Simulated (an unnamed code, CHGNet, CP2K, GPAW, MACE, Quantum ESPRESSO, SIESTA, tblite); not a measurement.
# CP2K runs on void in ZrH (64 atoms)

Aim: run void in ZrH (64 atoms) in CP2K and see how near its forces come to a plane-wave reference.

Main program and level: CP2K 2026.2; the method is named at each step.

## 1. Set-up

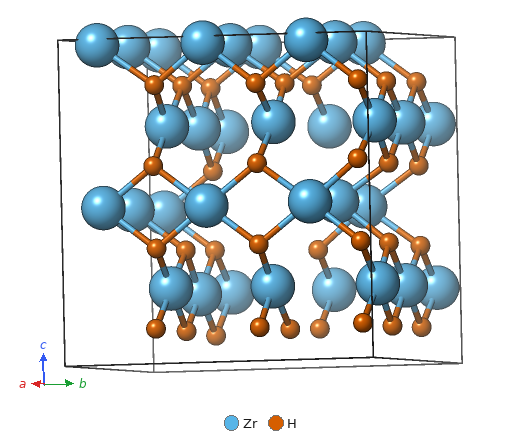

Start, viewed slightly off an axis; zirconium blue, hydrogen orange.

The cell holds 64 atoms: 32 Zr and 32 H. Its edges and angles: a = 9.728 Å, b = 9.728 Å, c = 9.896 Å, α = 90.0°, β = 90.0°, γ = 90.0°. It derives from ZrH (P4_2/mmc (measured, COD)), repeated 3×3×2. P4_2/mmc (COD entry) ZrH (cell 3.243, 3.243, 4.948, 90, 90, 90), 3 x 3 x 2 conventional cells, the 4 Zr, 4 H nearest the centre removed; not relaxed, displaced by a Gaussian of 0.02 Å. Then every atom was moved at random, 0.03 Å r.m.s. a Cartesian component (hydrogen 0.6 of that). Nearest the centre at fractional (0.547, 0.545, 0.519): H55 at 2.75 Å, H41 at 2.82 Å, Zr62 at 3.01 Å, Zr37 at 3.10 Å, H39 at 3.12 Å, H35 at 3.23 Å, Zr43 at 3.41 Å, Zr34 at 3.50 Å.

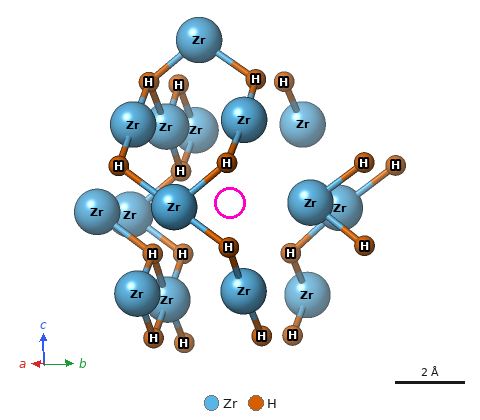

The atoms within 5 Å of the centre. A ring marks the centre wherever it is empty.

The yardstick, on the same geometry:

| Property | Result |
| --- | --- |
| method | Kohn-Sham DFT, PBE, PAW, plane waves (unnamed code); cutoff 420 eV, Γ point, fermi-dirac smearing of 0.05 eV; PAW set soft_2 |
| r.m.s. force component | 0.3873 eV/Å |
| longest force | 1.803 eV/Å |
| pressure | -1.421 GPa |
| SCF cycles | 10 |
| time | 12 s on 4 threads of Arm Neoverse V1, shared host |
| CPU time | 42 s |

## 2. PBE, DZVP-MOLOPT-SR, 600/50 Ry, diagonalisation

Method: Kohn-Sham DFT, PBE, GTH-PBE pseudopotentials, Gaussian and plane waves, DZVP-MOLOPT-SR-GTH, diagonalisation.

Input file input.inp:

```
&GLOBAL
  PROJECT cell
  RUN_TYPE ENERGY_FORCE
  PRINT_LEVEL LOW
&END GLOBAL
&FORCE_EVAL
  METHOD QS
  STRESS_TENSOR ANALYTICAL
  &DFT
    BASIS_SET_FILE_NAME BASIS_MOLOPT
    POTENTIAL_FILE_NAME GTH_POTENTIALS
    &MGRID
      CUTOFF 600
      REL_CUTOFF 50
      NGRIDS 5
    &END MGRID
    &QS
      EPS_DEFAULT 1.0E-12
    &END QS
    &SCF
      SCF_GUESS ATOMIC
      EPS_SCF 5.0E-06
      MAX_SCF 200
      ADDED_MOS 36
      &DIAGONALIZATION
        ALGORITHM STANDARD
      &END DIAGONALIZATION
      &SMEAR ON
        METHOD FERMI_DIRAC
        ELECTRONIC_TEMPERATURE [K] 580
      &END SMEAR
      &MIXING
        METHOD BROYDEN_MIXING
        ALPHA 0.15
        NBROYDEN 12
      &END MIXING
      &PRINT
        &RESTART OFF
        &END RESTART
      &END PRINT
    &END SCF
    &XC
      &XC_FUNCTIONAL PBE
      &END XC_FUNCTIONAL
    &END XC
    &PRINT
      &MULLIKEN ON
      &END MULLIKEN
      &HIRSHFELD ON
        SHAPE_FUNCTION DENSITY
      &END HIRSHFELD
      &MO ON
        EIGENVALUES T
        OCCUPATION_NUMBERS T
        MO_INDEX_RANGE 197 220
        &EACH
          QS_SCF 0
        &END EACH
        ADD_LAST NUMERIC
      &END MO
    &END PRINT
  &END DFT
  &SUBSYS
    &CELL
      A 9.72840 0.00000 0.00000
      B 0.00000 9.72840 0.00000
      C 0.00000 0.00000 9.89600
    &END CELL
    &TOPOLOGY
      COORD_FILE_NAME structure.xyz
      COORD_FILE_FORMAT XYZ
    &END TOPOLOGY
    &KIND Zr
      BASIS_SET DZVP-MOLOPT-SR-GTH-q12
      POTENTIAL GTH-PBE-q12
    &END KIND
    &KIND H
      BASIS_SET DZVP-MOLOPT-SR-GTH-q1
      POTENTIAL GTH-PBE-q1
    &END KIND
  &END SUBSYS
  &PRINT
    &FORCES ON
    &END FORCES
    &STRESS_TENSOR ON
    &END STRESS_TENSOR
  &END PRINT
&END FORCE_EVAL
```

Input file structure.xyz:

```xyz
64

Zr 0.01051 1.54292 0.00732
Zr 1.65587 0.04961 2.47172
H 9.72023 9.71955 3.73713
H 9.72509 0.00739 1.25293
Zr 9.71371 1.62367 4.96453
Zr 1.57513 0.02685 7.43506
H 9.71838 0.00749 8.64524
H 0.01644 9.68462 6.24537
Zr 0.05283 4.88405 9.88789
Zr 1.57016 3.29326 2.50972
H 0.01060 3.27876 3.68913
H 9.69328 3.19237 1.25828
Zr 9.71225 4.86994 4.94869
Zr 1.58291 3.23129 7.38281
H 0.02315 3.32128 8.64604
H 0.01226 3.23187 6.19203
Zr 0.01595 8.13985 9.88165
Zr 1.58641 6.50723 2.49864
H 9.67587 6.48787 3.72832
H 9.72451 6.47483 1.21186
Zr 9.64503 8.12584 4.98689
Zr 1.60275 6.48028 7.45723
H 0.01167 6.51628 8.61843
H 0.00671 6.50509 6.18916
Zr 3.22623 1.63904 9.86710
Zr 4.92384 0.00253 2.47905
H 3.23508 0.00496 3.71219
H 3.24121 9.71663 1.24363
Zr 3.22672 1.67611 4.94186
Zr 4.88463 0.02024 7.42398
H 3.21981 9.71702 8.68305
H 3.26660 0.01537 6.14245
Zr 3.25580 4.81176 9.87977
Zr 4.79172 3.18877 2.39740
H 3.24841 3.25123 3.75335
H 3.20726 3.21806 1.16743
Zr 4.82461 3.28100 7.42655
H 3.21893 3.21903 8.68028
H 3.23012 3.23664 6.15818
Zr 3.24724 8.08128 0.00524
H 3.22195 6.50100 3.68319
H 3.23576 6.50392 1.28905
Zr 3.27234 8.02690 4.95483
H 3.24569 6.42269 8.67345
Zr 6.45693 1.58145 0.01395
Zr 8.00219 0.00846 2.48706
H 6.54215 9.69046 3.74791
H 6.45363 9.72285 1.22582
Zr 6.52455 1.62289 4.96047
Zr 8.09325 0.04388 7.42972
H 6.46335 9.69688 8.64346
H 6.53116 0.00564 6.16689
Zr 6.55879 4.82859 9.86829
Zr 8.12292 3.24510 2.50765
H 6.48875 3.26417 3.69378
H 6.41967 3.21426 1.24699
[... 4 atom lines left out ...]
H 6.46112 6.49954 1.21454
Zr 6.50519 8.07399 5.04815
Zr 8.04033 6.56365 7.46821
H 6.53009 6.51034 8.67464
```

Run with:

```
$ OMP_NUM_THREADS=2 cp2k.psmp -i input.inp > output.txt
```

Numbers of over 12 decimals in the logs are rounded to 6 here.

What it wrote:

```text
CP2K| version string:                                       CP2K version 2026.2
 CP2K| Input file name                                                 input.inp
 GLOBAL| Basis set file name                                        BASIS_MOLOPT
 GLOBAL| Potential file name                                      GTH_POTENTIALS
 GLOBAL| Run type                                                   ENERGY_FORCE
 GLOBAL| Total number of message passing processes                             1
 GLOBAL| Number of threads for this process                                    2
 TOTAL NUMBERS AND MAXIMUM NUMBERS
  Total number of            - Atomic kinds:                                   2
                             - Atoms:                                         64
                             - Shell sets:                                    64
                             - Shells:                                       352
                             - Primitive Cartesian functions:                384
                             - Cartesian basis functions:                   1152
                             - Spherical basis functions:                    992
  Maximum angular momentum of- Orbital basis functions:                        3
                             - Local part of the GTH pseudopotential:          2
                             - Non-local part of the GTH pseudopotential:      4
 SCF PARAMETERS         Density guess:                                    ATOMIC
                        max_scf:                                             200
                        eps_scf:                                        5.00E-06
                        added MOs                                        36    0
                        Mixing method:                            BROYDEN_MIXING
                                                charge density mixing in g-space
                        Smear method:                                FERMI_DIRAC
                        Electronic temperature [K]:                        580.0
                        Electronic temperature [a.u.]:                  1.84E-03
                        Accuracy threshold:                             1.00E-10
 Extrapolation method: initial_guess
 Number of electrons:                                                        416
 Number of occupied orbitals:                                                208
 Number of molecular orbitals:                                               244
 Number of orbital functions:                                                992
 Number of independent orbital functions:                                    992
 SCF WAVEFUNCTION OPTIMIZATION
  Step     Update method      Convergence         Total energy    Change
     1 NoMix/Diag. 0.15E+00     1.86318543     -1532.0989355232 -1.53E+03
     2 Broy./Diag. 0.15E+00     0.20018107     -1538.3494930351 -6.25E+00
     3 Broy./Diag. 0.15E+00     0.06368327     -1535.8086922359  2.54E+00
     4 Broy./Diag. 0.15E+00     0.05532863     -1531.8988015309  3.91E+00
[...]
18 Broy./Diag. 0.15E+00     0.00000567     -1527.0240703821 -1.02E-04
    19 Broy./Diag. 0.15E+00     0.00000209     -1527.0240787519 -8.37E-06
  *** SCF run converged in    19 steps ***
  Electronic density on regular grids:       -415.9999999999        0.0000000001
  Core density on regular grids:              415.9999999997       -0.0000000003
  Total charge density on r-space grids:       -0.0000000003
  Total charge density g-space grids:          -0.0000000003
  Overlap energy of the core charge distribution:               3.593e-11
  Self energy of the core charge distribution:              -2810.864529
  Core Hamiltonian energy:                                    627.911636
  Hartree energy:                                             857.554478
  Exchange-correlation energy:                               -201.613388
  Electronic entropic energy:                                  -0.012276
  Fermi energy:                                                 0.324103
  Total energy:                                             -1527.024079
  Total energy (extrapolated to T->0):                      -1527.017941
 MO| EIGENVALUES AND OCCUPATION NUMBERS
 MO|
 MO|  Index      Eigenvalue [a.u.]        Eigenvalue [eV]             Occupation
 MO|    197               0.305586               8.315416               1.999916
 MO|    198               0.306849               8.349793               1.999833
 MO|    199               0.309398               8.419149               1.999333
[...]
MO|    219               0.340215               9.257732               0.000310
 MO|    220               0.340974               9.278364               0.000205
 MO| Sum:                                                             416.000000
 MO| E(Fermi):            0.324103 a.u.          8.819284 eV
 !-----------------------------------------------------------------------------!
                     Mulliken Population Analysis
 #  Atom  Element  Kind  Atomic population                           Net charge
       1     Zr       1         11.912738                              0.087262
       2     Zr       1         11.956705                              0.043295
       3     H        2          1.043169                             -0.043169
[...]
63     Zr       1         11.990113                              0.009887
      64     H        2          1.015714                             -0.015714
 # Total charge                            416.000000                  0.000000
 !-----------------------------------------------------------------------------!
 !-----------------------------------------------------------------------------!
                           Hirshfeld Charges
  #Atom  Element  Kind  Ref Charge     Population                    Net charge
      1       Zr     1      12.000         11.859                         0.141
      2       Zr     1      12.000         11.861                         0.139
      3       H      2       1.000          1.138                        -0.138
[...]
63       Zr     1      12.000         11.854                         0.146
     64       H      2       1.000          1.156                        -0.156
  Total Charge                                                            0.001
 !-----------------------------------------------------------------------------!
 ENERGY| Total FORCE_EVAL ( QS ) energy [hartree]          -1527.023893
 FORCES| Atomic forces [hartree/bohr]
 FORCES|   Atom     x               y               z               |f|
 FORCES|      1 -3.64183190E-03  2.25769700E-02  2.68330894E-04   2.28703851E-02
 FORCES|      2 -9.43263674E-03 -2.61245727E-03  4.14029900E-03   1.06274007E-02
 FORCES|      3 -1.40411048E-03  7.12249196E-04 -4.92837218E-03   5.17374888E-03
[...]
FORCES|     63  2.75532446E-03 -4.88854700E-03 -8.45214337E-04   5.67486493E-03
 FORCES|     64 -7.35763877E-03 -5.52833810E-03  2.60070291E-03   9.56352582E-03
 FORCES| Sum    -1.33413872E-05 -1.41535001E-05  4.99255139E-06
 FORCES| Total atomic force                                       2.00808303E-05
 STRESS| Analytical stress tensor [bar]
 STRESS|                        x                   y                   z
 STRESS|      x       -3.01474218593E+04   2.54399937868E+02  -3.01037078162E+03
 STRESS|      y        2.54399937868E+02  -2.69935816805E+04   3.27351221404E+02
 STRESS|      z       -3.01037078162E+03   3.27351221404E+02  -4.12706704080E+03
 STRESS| 1/3 Trace                                            -2.04226901936E+04
```

Hardware: 2 threads of Arm Neoverse V1, shared host.

Banners, paths, timers and routine set-up lines are dropped from the logs unmarked, and long logs keep their key lines alone; longer cuts are marked.

Against the reference:

- r.m.s. force component: 0.3886 eV/Å
- r.m.s. difference of force components: 14.35 meV/Å
- longest difference of force vectors: 84.47 meV/Å
- force difference over r.m.s. force: 3.704 %
- slope of forces against the reference's: 1.002
- correlation of force components: 0.9993
- pressure: -2.042 GPa
- pressure difference: -0.6209 GPa

Length of the force difference by element (eV/Å):

```
element  atoms   mean   most
      H     32  0.018  0.085
     Zr     32  0.019  0.070
```

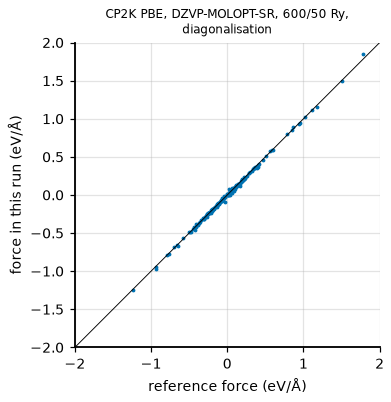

Force components against those of the reference; the line marks equality.

The surroundings of Zr34, whose charge lies farthest from its element's mean, nearest first, numbered as they follow in the input and with coordinates relative to it.

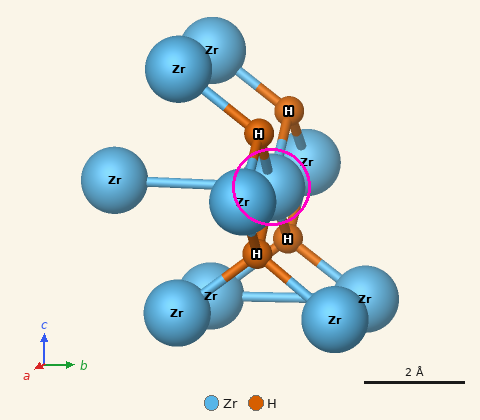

The atoms of the table, within 3.5 Å (arrows a, b, c point along x, y, z); some may hide others; the central atom is ringed.

```
atom      x      y      z  distance (Å)  bonds  Hirshfeld charge (e)     Fx     Fy  Fz (eV/Å)
Zr34   0.00   0.00   0.00          0.00      4                  0.23   0.51  -0.19       0.89
 H56   1.63   0.03  -1.15          1.99      4                 -0.15   0.41   0.12      -0.09
 H36  -1.58   0.03  -1.23          2.01      4                 -0.15  -0.19   0.11       0.39
 H35  -1.54   0.06   1.36          2.06      3                 -0.14   0.08   0.37      -0.32
 H55   1.70   0.08   1.30          2.14      3                 -0.15  -0.48   0.02       0.00
Zr26   0.13  -3.19   0.08          3.19      4                  0.16  -0.79   0.01       0.35
Zr10  -3.22   0.10   0.11          3.23      4                  0.15   0.85  -0.24      -0.06
Zr25  -1.57  -1.55  -2.43          3.28      4                  0.14  -0.14  -0.69       0.07
Zr33  -1.54   1.62  -2.41          3.29      4                  0.13  -0.20   1.12       0.15
Zr45   1.67  -1.61  -2.38          3.32      4                  0.15   0.20   0.59      -0.31
Zr54   3.33   0.06   0.11          3.33      4                  0.14  -0.95  -0.20      -0.04
Zr29  -1.57  -1.51   2.54          3.35      4                  0.14   0.07  -0.01       0.02
Zr53   1.77   1.64  -2.43          3.42      4                  0.12  -0.06   0.95       0.37
Zr49   1.73  -1.57   2.56          3.47      3                  0.13  -0.08   0.57      -0.23
```

Forces lie 3.7 % from the reference's.

## 3. PBE, TZV2P-MOLOPT (SR for Zr), 600/50 Ry, diagonalisation

Method: Kohn-Sham DFT, PBE, GTH-PBE pseudopotentials, Gaussian and plane waves, TZV2P-MOLOPT-GTH, diagonalisation.

input.inp: that of step 2 with these lines changed.

```diff
@@ -10,2 +10,3 @@
     BASIS_SET_FILE_NAME BASIS_MOLOPT
+    BASIS_SET_FILE_NAME BASIS_MOLOPT_UCL
     POTENTIAL_FILE_NAME GTH_POTENTIALS
@@ -73,3 +74,3 @@
     &KIND Zr
-      BASIS_SET DZVP-MOLOPT-SR-GTH-q12
+      BASIS_SET TZV2P-MOLOPT-SR-GTH-q12
       POTENTIAL GTH-PBE-q12
@@ -77,3 +78,3 @@
     &KIND H
-      BASIS_SET DZVP-MOLOPT-SR-GTH-q1
+      BASIS_SET TZV2P-MOLOPT-GTH-q1
       POTENTIAL GTH-PBE-q1
```

structure.xyz is that of step 2.

Run with:

```
$ OMP_NUM_THREADS=1 mpirun -np 4 cp2k.psmp -i input.inp > output.txt
```

What it wrote:

```text
CP2K| version string:                                       CP2K version 2026.2
 CP2K| Input file name                                                 input.inp
 GLOBAL| Basis set file name                                        BASIS_MOLOPT
 GLOBAL| Potential file name                                      GTH_POTENTIALS
[... lines left out ...]
 Number of electrons:                                                        416
[... lines left out ...]
  Step     Update method    Convergence         Total energy    Change
[... lines left out ...]
  *** SCF run converged in    20 steps ***
[... lines left out ...]
  Fermi energy:                                                 0.322308
  Total energy:                                             -1527.151883
  Total energy (extrapolated to T->0):                      -1527.145644
[... lines left out ...]
 MO| E(Fermi):            0.322308 a.u.          8.770439 eV
[... lines left out ...]
 ENERGY| Total FORCE_EVAL ( QS ) energy [hartree]          -1527.151803
[... lines left out ...]
 FORCES|      1 -3.68449150E-03  2.29336815E-02  6.99140446E-05   2.32278737E-02
 FORCES|      2 -9.78230454E-03 -2.57231565E-03  4.15135460E-03   1.09336195E-02
 FORCES|      3 -1.44823040E-03  7.52157799E-04 -5.07377237E-03   5.32975410E-03
[...]
FORCES|     63  2.94295257E-03 -5.07126272E-03 -1.22526829E-03   5.98998813E-03
 FORCES|     64 -8.02251522E-03 -5.59428333E-03  2.24692596E-03   1.00352096E-02
 FORCES| Sum    -1.32859495E-05 -1.41298145E-05  5.19072153E-06
 FORCES| Total atomic force                                       2.00776419E-05
 STRESS| Analytical stress tensor [bar]
 STRESS|                        x                   y                   z
 STRESS|      x       -2.46013179910E+04   2.49118870051E+02  -2.93150542869E+03
 STRESS|      y        2.49118870051E+02  -2.11312218615E+04   4.74412742021E+02
 STRESS|      z       -2.93150542869E+03   4.74412742021E+02   1.57318377569E+03
 STRESS| 1/3 Trace                                            -1.47197853589E+04
```

Against the reference:

* r.m.s. force component: 0.3891 eV/Å
* r.m.s. difference of force components: 4.637 meV/Å
* longest difference of force vectors: 18.61 meV/Å
* force difference over r.m.s. force: 1.197 %
* slope of forces against the reference's: 1.005
* correlation of force components: 0.9999
* pressure: -1.472 GPa
* pressure difference: -0.0506 GPa

Against the first run (3.7 %), the force difference from the reference is 1.2 %, with 1632 basis functions against 992: the larger basis brings the forces nearer.

(Continued in part 2 of 4.)

[Also dropped from logs without a mark: logging warnings of Python, and SIESTA's first energy breakdown and zero terms.]

[Logs are printed without paths, hosts, clocks, repeated set-up lines and the standing remarks that a program may print on its own settings, such as how far it seeks lower states.]

[Hosts, paths, dates, database ids (printed as entryN), source tags and the programs' standing remarks are cut or masked in the printed files.]

[This study's Quantum ESPRESSO runs used version 7.5.]
